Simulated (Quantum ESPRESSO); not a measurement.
# Magnetism of CuO against volume

Tenorite (CuO) (space group C2/c, No. 15), a = 4.684 Å, b = 3.423 Å, c = 5.129 Å and β = 99.5°. Three magnetic states were followed over a range of volumes, calculated in Quantum ESPRESSO with the PBEsol+U functional (a plane-wave cutoff of 544 eV and 8 × 8 × 4 k-points), with U = 6 eV on Cu d; the cell was scaled and nothing relaxed.

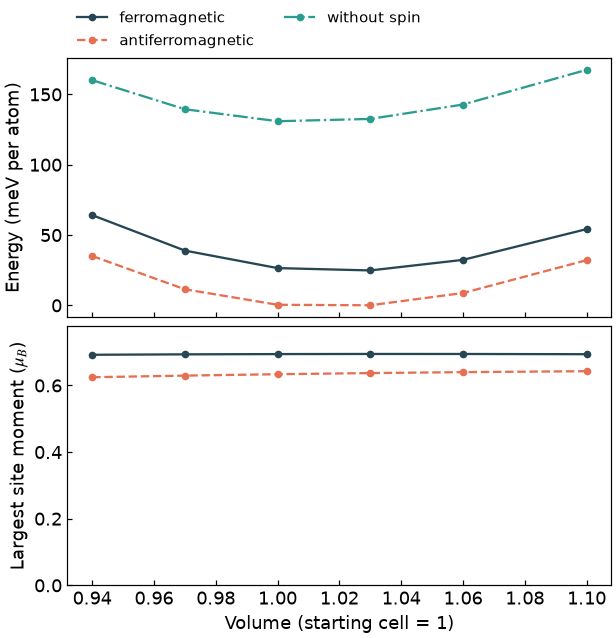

In the antiferromagnetic state all 4 magnetic neighbours at 3.08 Å are antiparallel. Of the states tried, the antiferromagnetic one is lowest at every volume. Volume hardly changes the moment of the antiferromagnetic state: it stays between 0.62 and 0.64 μB. Whether the real crystal orders in this way isn't compared here.

Wall times in the study that this comes from, which may hold more runs than are used here (Quantum ESPRESSO's pw.x, SCF, CuO, 4 atoms, k-mesh 8×8×4, cutoff 544.2 eV), all on 2 MPI ranks of Arm Neoverse V2, shared host:

| level | runs | wall time |
| --- | --- | --- |
| PBEsol+U, spin-polarised | 12 | 69 s to 2.4 min each |
| PBEsol+U | 6 | 29 to 36 s each |

[This study's Quantum ESPRESSO runs used version 7.5.]
